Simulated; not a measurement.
# Which transitions make the dielectric constant of CuCl?

Nantokite (CuCl), cubic, space group F4̄3m (No. 216); a = 5.290 Å. The response was computed with PBEsol, for independent particles, on a mesh of 12 × 12 × 12 k-points with the bands interpolated in between, with Gaussian lines of 0.17 eV full width.

By the Kramers–Kronig relation, ε₂ at all energies fixes ε₁ at zero, which with the ions held still is ε∞.

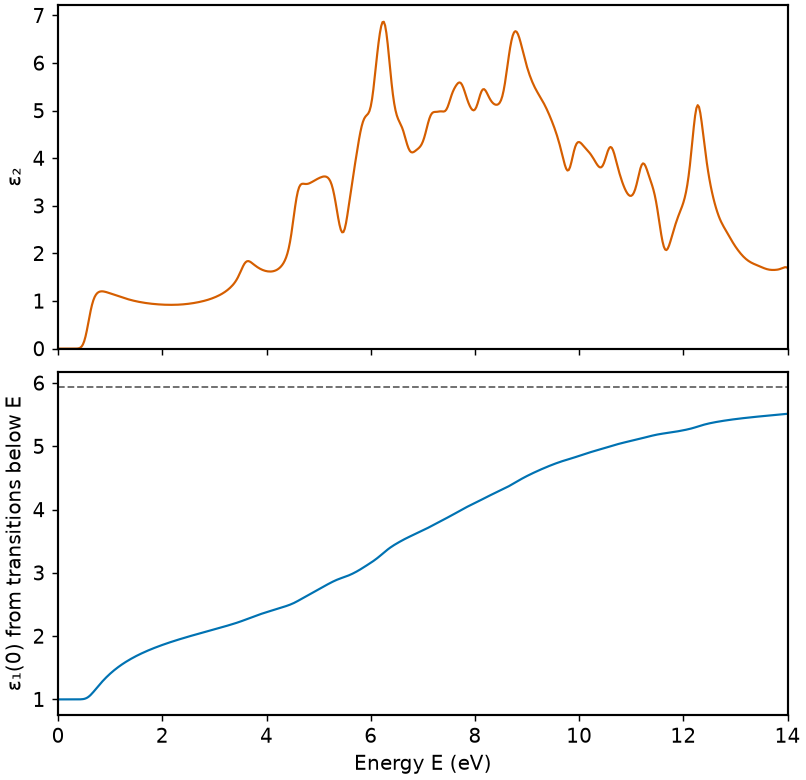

The lower curve adds up the transitions by ε₁(0) = 1 + (2/π) ∫ ε₂(E)/E dE, from zero to the energy on the axis. The dashed line marks where the run's own curve of ε₁ starts, 5.93. Half of what exceeds 1 is reached at 6.5 eV; transitions above 10 eV add 1.08. The integral ends at 5.51; the missing 0.42 belongs to transitions beyond the plot. Weighted with E instead of 1/E, the same integral counts electrons: up to 14 eV it comes to 6.0 electrons for each CuCl.

Local fields, left out here, as a rule lower ε∞. Excitons are missing, so measured absorption is stronger near its onset. Since PBEsol tends to underestimate gaps, a measured ε∞ is probably lower.

The run (SCF, optical response and bands, PBEsol, CuCl, 2 atoms, k-mesh 7×7×7, cutoff 420 eV, dense mesh 12×12×12) took 18 s on 4 threads of Arm Neoverse N1, shared host.
